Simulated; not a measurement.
Single-point calculation, with input and output: C$_{3}$H$_{3}$O (charge +1)

The run: single-point calculation of C$_{3}$H$_{3}$O, charge +1, SMILES [C+]#COC. Method and program: RKS PBE0-D4/def2-TZVPP.

The geometry is a minimum found at another level. The geometry comes from this level: PBE0-D4/def2-TZVP.

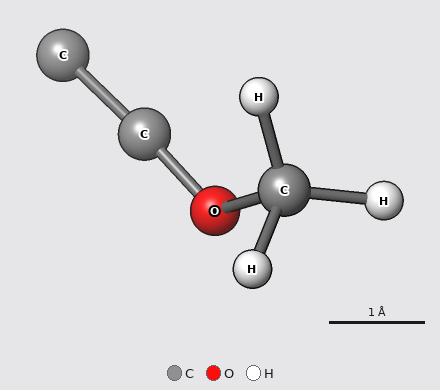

**Figure 1.** The structure as given in the input (ball-and-stick view, seen at a tilt).

Input file
```yaml
crystal:
  periodic: [false, false, false]
  atoms:
    - {symbol: C, position_ang: [1.046474, -2.140833, 1.329252]}
    - {symbol: C, position_ang: [0.548912, -1.285306, 0.401917]}
    - {symbol: O, position_ang: [0.125178, -0.605919, -0.494825]}
    - {symbol: C, position_ang: [-0.357780, 0.808152, -0.312879]}
    - {symbol: H, position_ang: [0.277181, 1.380758, -0.988938]}
    - {symbol: H, position_ang: [-0.253386, 1.071297, 0.736594]}
    - {symbol: H, position_ang: [-1.386579, 0.771841, -0.671121]}
basis:
  gaussian: {orbitals: def2-TZVPP}
total_charge: 1
hamiltonian: {xc: pbe0, dispersion: d4}
output: {orbitals: {seedname: orbitals}}
```

Machine: 2 threads of Arm Neoverse V1, 23 GiB of memory available, shared host.

Run as:
```bash
dft run in.yaml --threads 2 --pin off --events-out ev --progress --plain --max-ram 4352MiB
```

The program's output
```
Functional definition: PBE0
  name "PBE0"
  cite "Adamo & Barone, J. Chem. Phys. 110, 6158 (1999) doi:10.1063/1.478522"
  cite "Perdew, Burke & Ernzerhof, Phys. Rev. Lett. 77, 3865 (1996) doi:10.1103/PhysRevLett.77.3865"
  parent pbe
  parameter a = 0.25
  parameter kappa = 0.804
  parameter beta = 0.06672455060314922
  exchange = (1 - a)*pbe_x(kappa = kappa, mu = beta*pi^2/3) + a*exact_x
  correlation = pbe_c(beta = beta)
868 factors; their error is unknown
mean field evaluation 1: about -5179.3088 eV, gradient 6.2e1 eV
mean field evaluation 2: about -5149.4846 eV, gradient 1.3e2 eV
mean field evaluation 4: about -5186.7542 eV, gradient 7.3e0 eV
mean field evaluation 8: about -5186.8529 eV, gradient 1.2e-1 eV
mean field evaluation 16: about -5186.8537 eV, gradient 9.2e-5 eV
mean field -5186.85373735 eV, -190.6133590719 hartree, gradient 3.8e-5 eV, S^2 0.000000; 2 other end points of the search recorded, 0 dependent functions left out
reference -5186.85376418 eV, -190.6133600578 hartree; 14, 14 occupied and 152, 152 virtual orbitals, 868 factors
Total energy: -5186.91855213 eV, -190.6157409712 hartree
```

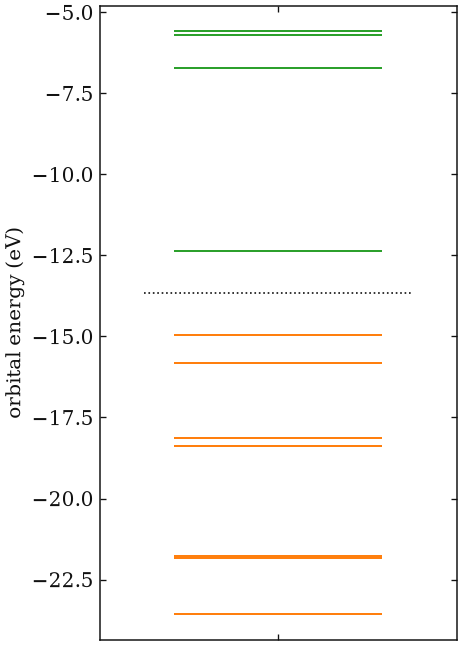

**Figure 2.** Orbital energies near the frontier; the dotted line parts filled from empty levels, and levels within 0.02 eV of each other stand side by side. Highest filled −14.95 eV, lowest empty −12.36 eV, 2.59 eV apart.

Key numbers

- outcome: converged
- total energy: −5186.9186 eV
- mean-field energy: −5186.8538 eV
- dispersion energy: −0.0648 eV
- SCF solution under orbital rotations: stable
- HOMO: −14.95 eV
- LUMO: −12.36 eV
- wall time: 2.3 s (CPU time 4.4 s)
- peak memory: 0.27 GiB
